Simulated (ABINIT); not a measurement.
# A GW run on CaF2 (Fluorite) in ABINIT, with inputs changed

A base run on CaF2 (Fluorite), then changed inputs.

Main program and level: ABINIT 10.8.3; PBE and many-body steps on it, plane waves.

## (1) Starting point

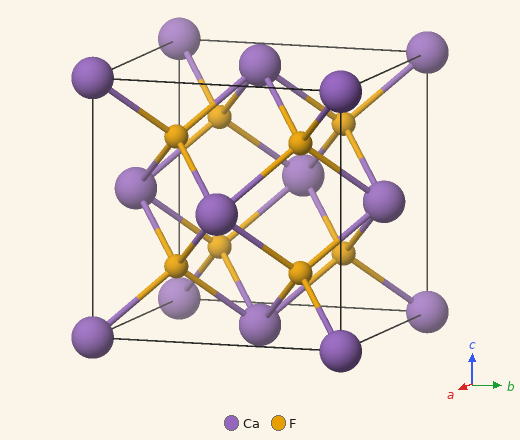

The starting structure, seen slightly off an axis (calcium purple, fluorine orange). This picture shows the conventional cell, with its axes. Some periodic images of atoms are drawn too.

The cell and positions come from the Crystallography Open Database and are kept as given unless a step says otherwise.

## (2) Screening, 4×4×4 mesh, 87 bands, screening to 163.3 eV

This step: ABINIT 10.8.3; RPA screening on PBE, plane waves, norm-conserving pseudopotentials.

The RPA dielectric matrix is built and inverted for each q.

Input file run.abi:

```
acell 3*1.0 Angstrom
rprim 
  0.000000000000 2.731000000000 2.731000000000
  2.731000000000 0.000000000000 2.731000000000
  2.731000000000 2.731000000000 -0.000000000000
ntypat 2
znucl 20 9
natom 3
typat 1 2 2
xred 
  0.000000000000 0.000000000000 0.000000000000
  0.250000000000 0.250000000000 0.250000000000
  0.750000000000 0.750000000000 0.750000000000
pp_dirpath "pseudos"
pseudos "Ca.upf, F.upf"
ecut 36
ngkpt 4 4 4
nshiftk 1
shiftk 0 0 0
kptopt 1
chksymbreak 0
istwfk *1
occopt 1
irdwfk 1
optdriver 3
nband 87
ecuteps 6
inclvkb 2
awtr 1
symchi 1
indata_prefix "in"
outdata_prefix "out"
tmpdata_prefix "tmp"
```

Started as:

```
$ OMP_NUM_THREADS=1 mpirun -n 4 abinit run.abi > log
```

The log of the run:

```text
.Version 10.8.3 of ABINIT. v10.8.2 released Aug 2026.

 Symmetries : space group Fm -3 m (#225); Bravais cF (face-center cubic)
[... echo of the input left out ...]
== DATASET  1 ==================================================================
-   mpi_nproc: 4, omp_nthreads: 1 (-1 if OMP is not activated)

--- !DatasetInfo
iteration_state: {dtset: 1, }
dimensions: {natom: 3, nkpt: 8, mband: 87, nsppol: 1, nspinor: 1, nspden: 1, mpw: 2874, }
cutoff_energies: {ecut:  36.0, pawecutdg:  -1.0, }
electrons: {nelect:   2.40000000E+01, charge:   0.00000000E+00, occopt:   1.00000000E+00, tsmear:   1.00000000E-02, }

 SCREENING: Calculation of the susceptibility and dielectric matrices

 Based on a program developped by R.W. Godby, V. Olevano, G. Onida, and L. Reining.
 Incorporated in ABINIT by V. Olevano, G.-M. Rignanese, and M. Torrent.
.Using double precision arithmetic ; gwpc =  8

[... cell and pseudopotentials left out ...]
--------------------------------------------------------------------------------

 ==== K-mesh for the wavefunctions ====
 Number of points in the irreducible wedge :     8
[... list of points left out ...]
 Together with 48 symmetry operations and time-reversal symmetry
 yields    64 points in the full Brillouin Zone.

 ==== Q-mesh for the screening function ====
 Number of points in the irreducible wedge :     8
[... list of points left out ...]
 Together with 48 symmetry operations and time-reversal symmetry
 yields    64 points in the full Brillouin Zone.

 setmesh: FFT mesh size selected  =    27x   27x   27
          total number of points  =        19683

 vcoul_init : cutoff-mode = AUXILIARY_FUNCTION
 q-points for optical limit:   1
     1)      0.000010    0.000020    0.000030

- screening: taking advantage of time-reversal symmetry
- Maximum band index for partially occupied states nbvw = 12
- Remaining bands to be divided among processors   nbcw = 75
- Number of bands treated by each node ~18

 Number of electrons calculated from density =   24.0000; Expected =   24.0000
 average of density, n =  0.087301
 r_s =    1.3984
 omega_plasma =   28.5013 [eV]

 calculating chi0 at frequencies [eV] :
  1    0.000000E+00    0.000000E+00
  2    0.000000E+00    2.850135E+01

--------------------------------------------------------------------------------
  q-point number  1        q = ( 0.000000, 0.000000, 0.000000) [r.l.u.]
--------------------------------------------------------------------------------
[... chi0 elements left out ...]
 For q-point:  0.000010 0.000020 0.000030
  dielectric constant =   2.1784
  dielectric constant without local fields =   2.3578

  Average fulfillment of the sum rule on Im[epsilon] for q-point    1 :     57.54  [%]
[... wings left out ...]
  q-point number  2        q = ( 0.250000, 0.000000, 0.000000) [r.l.u.]
--------------------------------------------------------------------------------
[... chi0 elements left out ...]
  Average fulfillment of the sum rule on Im[epsilon] for q-point    2 :     68.96  [%]

 [... 6 further q-points ...]
```

The job ended after 19 s (4 MPI ranks of Arm Neoverse V1, shared host; peak memory 0.68 GiB).

This step gave:

| Quantity | Value |
| --- | --- |
| ε∞ with local fields, on this mesh, along the program's q direction | 2.178 |
| the same without local fields | 2.358 |
| plasma frequency | 28.50 eV |
| plane waves in the screening matrix | 181 |

Local fields lower ε∞ by 8 %. On a Γ-centred mesh this coarse the value itself is usually too large, while a short band sum pulls it down.

## (3) Base

The self-energy is evaluated for the states that the input lists, and the levels follow from it, in one-shot runs by the linearised quasiparticle equation.

This step: G0W0 on PBE, plane waves, norm-conserving pseudopotentials.

Edit run.abi of step 2 so:

```diff
@@ -24,8 +24,17 @@
 irdwfk 1
-optdriver 3
+optdriver 4
 nband 87
+gwcalctyp 0
+ecutsigx 36
+symsigma 1
+nkptgw 2
+kptgw 
+  0.5000000000 0.5000000000 0.0000000000
+  0.0000000000 0.0000000000 0.0000000000
+bdgw 
+  10 14
+  10 15
 ecuteps 6
-inclvkb 2
-awtr 1
-symchi 1
+irdscr 1
+ppmodel 1
 indata_prefix "in"
```

The log of the run:

```text
.Version 10.8.3 of ABINIT. v10.8.2 released Aug 2026.

 Symmetries : space group Fm -3 m (#225); Bravais cF (face-center cubic)
[... echo of the input left out ...]
== DATASET  1 ==================================================================
-   mpi_nproc: 4, omp_nthreads: 1 (-1 if OMP is not activated)

--- !DatasetInfo
iteration_state: {dtset: 1, }
dimensions: {natom: 3, nkpt: 8, mband: 87, nsppol: 1, nspinor: 1, nspden: 1, mpw: 2874, }
cutoff_energies: {ecut:  36.0, pawecutdg:  -1.0, }
electrons: {nelect:   2.40000000E+01, charge:   0.00000000E+00, occopt:   1.00000000E+00, tsmear:   1.00000000E-02, }

 SIGMA: Calculation of the GW corrections

 Based on a program developped by R.W. Godby, V. Olevano, G. Onida, and L. Reining.
 Incorporated in ABINIT by V. Olevano, G.-M. Rignanese, and M. Torrent.
.Using double precision arithmetic ; gwpc =  8

[... cell and pseudopotentials left out ...]
--------------------------------------------------------------------------------

 ==== K-mesh for the wavefunctions ====
 Number of points in the irreducible wedge :     8
[... list of points left out ...]
 Together with 48 symmetry operations and time-reversal symmetry
 yields    64 points in the full Brillouin Zone.

 ==== Q-mesh for screening function ====
 Number of points in the irreducible wedge :     8
[... list of points left out ...]
 Together with 48 symmetry operations and time-reversal symmetry
 yields    64 points in the full Brillouin Zone.

 vcoul_init : cutoff-mode = AUXILIARY_FUNCTION
 q-points for optical limit:   1
     1)      0.000010    0.000020    0.000030
 setmesh: FFT mesh size selected  =    40x   40x   40
          total number of points  =        64000

 Number of electrons calculated from density =   24.0000; Expected =   24.0000
 average of density, n =  0.087301
 r_s =    1.3984
 omega_plasma =   28.5013 [eV]

 === KS Band Gaps ===
  >>>> For spin  1
   Minimum direct gap =   7.5850 [eV], located at k-point      :   0.0000  0.0000  0.0000
   Fundamental gap    =   7.3322 [eV], Top of valence bands at :   0.5000  0.5000  0.0000
                                       Bottom of conduction at :   0.0000  0.0000  0.0000
 SIGMA fundamental parameters:
 PLASMON POLE MODEL  1
 number of plane-waves for SigmaX                 2741
 number of plane-waves for SigmaC and W            181
 number of plane-waves for wavefunctions          2741
 number of bands                                    87
 number of independent spin polarizations            1
 number of spinorial components                      1
 number of k-points in IBZ                           8
 number of q-points in IBZ                           8
 number of symmetry operations                      48
 number of k-points in BZ                           64
 number of q-points in BZ                           64
 number of frequencies for dSigma/dE                 9
 frequency step for dSigma/dE [eV]                0.25
 number of omega for Sigma on real axis              0
 max omega for Sigma on real axis  [eV]           0.00
 zcut for avoiding poles [eV]                     0.10

 EPSILON^-1 parameters (SCR file):
 dimension of the eps^-1 matrix on file            181
 dimension of the eps^-1 matrix used               181
 number of plane-waves for wavefunctions          2741
 number of bands                                    87
 number of q-points in IBZ                           8
 number of frequencies                               2
 number of real frequencies                          1
 number of imag frequencies                          1

 matrix elements of self-energy operator (all in [eV])

 Perturbative Calculation

--- !SelfEnergy_ee
iteration_state: {dtset: 1, }
kpoint     : [   0.500,    0.500,    0.000, ]
spin       : 1
KS_gap     :    8.145
QP_gap     :   12.513
Delta_QP_KS:    4.368
data: !SigmaeeData |
     Band     E0 <VxcDFT>   SigX SigC(E0)      Z dSigC/dE  Sig(E)    E-E0       E
       10   0.851 -22.573 -30.056   5.070   0.818  -0.223 -24.546  -1.973  -1.122
       11   0.851 -22.573 -30.056   5.070   0.818  -0.223 -24.546  -1.973  -1.122
       12   1.210 -23.182 -30.691   5.160   0.817  -0.224 -25.101  -1.919  -0.710
       13   9.354 -13.312  -7.380  -3.143   0.878  -0.139 -10.863   2.449  11.803
       14  10.751 -15.901  -8.397  -3.697   0.874  -0.144 -12.573   3.328  14.079

--- !SelfEnergy_ee
iteration_state: {dtset: 1, }
kpoint     : [   0.000,    0.000,    0.000, ]
spin       : 1
KS_gap     :    7.585
QP_gap     :   10.561
Delta_QP_KS:    2.976
data: !SigmaeeData |
     Band     E0 <VxcDFT>   SigX SigC(E0)      Z dSigC/dE  Sig(E)    E-E0       E
       10   0.957 -22.744 -30.279   5.101   0.818  -0.223 -24.735  -1.991  -1.034
       11   0.957 -22.744 -30.279   5.101   0.818  -0.223 -24.735  -1.991  -1.034
       12   0.957 -22.744 -30.279   5.101   0.818  -0.223 -24.735  -1.991  -1.034
       13   8.542  -9.286  -5.096  -3.085   0.891  -0.122  -8.301   0.985   9.527
       14  10.399 -14.763  -7.258  -3.753   0.876  -0.142 -11.476   3.286  13.686
       15  10.399 -14.763  -7.258  -3.753   0.876  -0.142 -11.476   3.286  13.686

== END DATASET(S) ==============================================================
================================================================================

 -outvars: echo values of variables after computation  --------
           etotal      0.0000000000E+00
            nband          87
             nkpt           8
          spgroup         225
 [... the other variables as echoed above ...]

 Calculation completed.
```

Wall time 7.2 s (4 MPI ranks); peak memory 0.65 GiB; 28 s of CPU time.

Numbers from this step:

```
G0W0 gap on the points computed              : 10.24 eV
starting gap on the mesh                     : 7.332 eV
k of the valence top                         : 0.5, 0.5, 0
k of the conduction bottom                   : 0, 0, 0
Z at the valence top                         : 0.817
Z at the conduction bottom                   : 0.891
least direct G0W0 gap on the computed points : 10.56 eV
```

The gap on the mesh goes from 7.33 eV to 10.24 eV, a correction of +2.90 eV.

## (4) Scissors in G

Edit run.abi of step 3 so:

```diff
@@ -39,2 +39,3 @@
 ppmodel 1
+mbpt_sciss 0.5 eV
 indata_prefix "in"
```

The log of the run:

```text
.Version 10.8.3 of ABINIT. v10.8.2 released Aug 2026.

 Symmetries : space group Fm -3 m (#225); Bravais cF (face-center cubic)
[... echo of the input left out ...]
== DATASET  1 ==================================================================
-   mpi_nproc: 4, omp_nthreads: 1 (-1 if OMP is not activated)

--- !DatasetInfo
iteration_state: {dtset: 1, }
dimensions: {natom: 3, nkpt: 8, mband: 87, nsppol: 1, nspinor: 1, nspden: 1, mpw: 2874, }
cutoff_energies: {ecut:  36.0, pawecutdg:  -1.0, }
electrons: {nelect:   2.40000000E+01, charge:   0.00000000E+00, occopt:   1.00000000E+00, tsmear:   1.00000000E-02, }

 SIGMA: Calculation of the GW corrections

 Based on a program developped by R.W. Godby, V. Olevano, G. Onida, and L. Reining.
 Incorporated in ABINIT by V. Olevano, G.-M. Rignanese, and M. Torrent.
.Using double precision arithmetic ; gwpc =  8

[... cell and pseudopotentials left out ...]
--------------------------------------------------------------------------------

 ==== K-mesh for the wavefunctions ====
 Number of points in the irreducible wedge :     8
[... list of points left out ...]
 Together with 48 symmetry operations and time-reversal symmetry
 yields    64 points in the full Brillouin Zone.

 ==== Q-mesh for screening function ====
 Number of points in the irreducible wedge :     8
[... list of points left out ...]
 Together with 48 symmetry operations and time-reversal symmetry
 yields    64 points in the full Brillouin Zone.

 vcoul_init : cutoff-mode = AUXILIARY_FUNCTION
 q-points for optical limit:   1
     1)      0.000010    0.000020    0.000030
 setmesh: FFT mesh size selected  =    40x   40x   40
          total number of points  =        64000

 Number of electrons calculated from density =   24.0000; Expected =   24.0000
[...]
max omega for Sigma on real axis  [eV]           0.00
 zcut for avoiding poles [eV]                     0.10
 scissor energy [eV]                              0.50

 EPSILON^-1 parameters (SCR file):
 dimension of the eps^-1 matrix on file            181
 dimension of the eps^-1 matrix used               181
 number of plane-waves for wavefunctions          2741
 number of bands                                    87
 number of q-points in IBZ                           8
 number of frequencies                               2
 number of real frequencies                          1
 number of imag frequencies                          1

 matrix elements of self-energy operator (all in [eV])

 Perturbative Calculation

--- !SelfEnergy_ee
iteration_state: {dtset: 1, }
kpoint     : [   0.500,    0.500,    0.000, ]
spin       : 1
KS_gap     :    8.145
QP_gap     :   12.558
Delta_QP_KS:    4.413
data: !SigmaeeData |
     Band     E0 <VxcDFT>   SigX SigC(E0)      Z dSigC/dE  Sig(E)    E-E0       E
       10   0.851 -22.573 -30.056   5.081   0.818  -0.222 -24.538  -1.965  -1.114
       11   0.851 -22.573 -30.056   5.081   0.818  -0.222 -24.538  -1.965  -1.114
       12   1.210 -23.182 -30.691   5.171   0.817  -0.223 -25.093  -1.911  -0.701
[...]
--- !SelfEnergy_ee
iteration_state: {dtset: 1, }
kpoint     : [   0.000,    0.000,    0.000, ]
spin       : 1
KS_gap     :    7.585
QP_gap     :   10.602
Delta_QP_KS:    3.017
data: !SigmaeeData |
     Band     E0 <VxcDFT>   SigX SigC(E0)      Z dSigC/dE  Sig(E)    E-E0       E
[...]
14  10.399 -14.763  -7.258  -3.759   0.876  -0.141 -11.419   3.344  13.743
       15  10.399 -14.763  -7.258  -3.759   0.876  -0.141 -11.419   3.344  13.743

== END DATASET(S) ==============================================================
================================================================================

 -outvars: echo values of variables after computation  --------
           etotal      0.0000000000E+00
            nband          87
             nkpt           8
          spgroup         225
 [... the other variables as echoed above ...]

 Calculation completed.
```

Wall time 7 s (4 MPI ranks); peak memory 0.65 GiB.

Numbers from this step:

```
G0W0 gap on the points computed              : 10.28 eV
starting gap on the mesh                     : 7.332 eV
k of the valence top                         : 0.5, 0.5, 0
k of the conduction bottom                   : 0, 0, 0
Z at the valence top                         : 0.817
Z at the conduction bottom                   : 0.892
least direct G0W0 gap on the computed points : 10.60 eV
```

## (5) Broadening of the poles

Edit run.abi of step 4 so:

```diff
@@ -39,3 +39,3 @@
 ppmodel 1
-mbpt_sciss 0.5 eV
+zcut 0.01 eV
 indata_prefix "in"
```

The log of the run:

```text
.Version 10.8.3 of ABINIT. v10.8.2 released Aug 2026.

 Symmetries : space group Fm -3 m (#225); Bravais cF (face-center cubic)
[... echo of the input left out ...]
== DATASET  1 ==================================================================
-   mpi_nproc: 4, omp_nthreads: 1 (-1 if OMP is not activated)

--- !DatasetInfo
iteration_state: {dtset: 1, }
dimensions: {natom: 3, nkpt: 8, mband: 87, nsppol: 1, nspinor: 1, nspden: 1, mpw: 2874, }
cutoff_energies: {ecut:  36.0, pawecutdg:  -1.0, }
[...]
Band     E0 <VxcDFT>   SigX SigC(E0)      Z dSigC/dE  Sig(E)    E-E0       E
[...]
14  10.399 -14.763  -7.258  -3.753   0.876  -0.142 -11.477   3.286  13.686
       15  10.399 -14.763  -7.258  -3.753   0.876  -0.142 -11.477   3.286  13.686

== END DATASET(S) ==============================================================
================================================================================

 -outvars: echo values of variables after computation  --------
           etotal      0.0000000000E+00
            nband          87
             nkpt           8
          spgroup         225
 [... the other variables as echoed above ...]

 Calculation completed.
```

The job ended after 7.1 s (4 MPI ranks; peak memory 0.65 GiB).

This step gave:

```yaml
g0w0_gap_on_the_points_computed: 10.24 eV
starting_gap_on_the_mesh: 7.332 eV
k_of_the_valence_top: 0.5, 0.5, 0
k_of_the_conduction_bottom: 0, 0, 0
least_direct_g0w0_gap_on_the_computed_points: 10.56 eV
```

Against G0W0 in ABINIT (4×4×4 mesh, 87 bands, screening to 163.3 eV, Godby-Needs plasmon pole), the gap moves by +0.000 eV.

## (6) No symmetry in the self-energy

Edit run.abi of step 5 so:

```diff
@@ -28,3 +28,3 @@
 ecutsigx 36
-symsigma 1
+symsigma 0
 nkptgw 2
@@ -39,3 +39,2 @@
 ppmodel 1
-zcut 0.01 eV
 indata_prefix "in"
```

The log of the run:

```text
.Version 10.8.3 of ABINIT. v10.8.2 released Aug 2026.

 Symmetries : space group Fm -3 m (#225); Bravais cF (face-center cubic)
[... echo of the input left out ...]
== DATASET  1 ==================================================================
-   mpi_nproc: 4, omp_nthreads: 1 (-1 if OMP is not activated)

--- !DatasetInfo
iteration_state: {dtset: 1, }
dimensions: {natom: 3, nkpt: 8, mband: 87, nsppol: 1, nspinor: 1, nspden: 1, mpw: 2874, }
cutoff_energies: {ecut:  36.0, pawecutdg:  -1.0, }
[...]
Band     E0 <VxcDFT>   SigX SigC(E0)      Z dSigC/dE  Sig(E)    E-E0       E
[...]
14  10.399 -14.763  -7.258  -3.754   0.876  -0.142 -11.477   3.286  13.685
       15  10.399 -14.763  -7.258  -3.753   0.876  -0.142 -11.476   3.287  13.686

== END DATASET(S) ==============================================================
================================================================================

 -outvars: echo values of variables after computation  --------
           etotal      0.0000000000E+00
            nband          87
             nkpt           8
          spgroup         225
 [... the other variables as echoed above ...]

 Calculation completed.
```

Wall time 31 s (4 MPI ranks); peak memory 0.65 GiB; 2.1 min of CPU time.

This step gave:

- G0W0 gap on the points computed: 10.24 eV
- starting gap on the mesh: 7.332 eV
- k of the valence top: 0.5, 0.5, 0
- k of the conduction bottom: 0, 0, 0
- least direct G0W0 gap on the computed points: 10.56 eV

Against G0W0 in ABINIT (4×4×4 mesh, 87 bands, screening to 163.3 eV, Godby-Needs plasmon pole), the gap moves by +0.000 eV.

(Part 1 of 2 ends here.)

[Paths, hosts, dates, memory and timing lines, banners, echoed tables and standing remarks are left out of the program output.]

[Logs are printed without paths, hosts, clocks, repeated set-up lines and the standing remarks that a program may print on its own settings, such as how far it seeks lower states.]

[Runs of the session that timed out or met a known fault of the program may be left out.]

[Hosts, paths, dates, database ids (printed as entryN), source tags and the programs' standing remarks are cut or masked in the printed files.]

[G0W0 gaps are taken among the corrected bands and points alone; a level outside them can change the order at an edge.]

[Where the unnamed code stands beside ABINIT at settings called matched, ABINIT's density can come from a denser mesh and the files from another edition; pairs whose starting gaps differed by over 0.03 eV were left out, so agreement reads better than it is.]
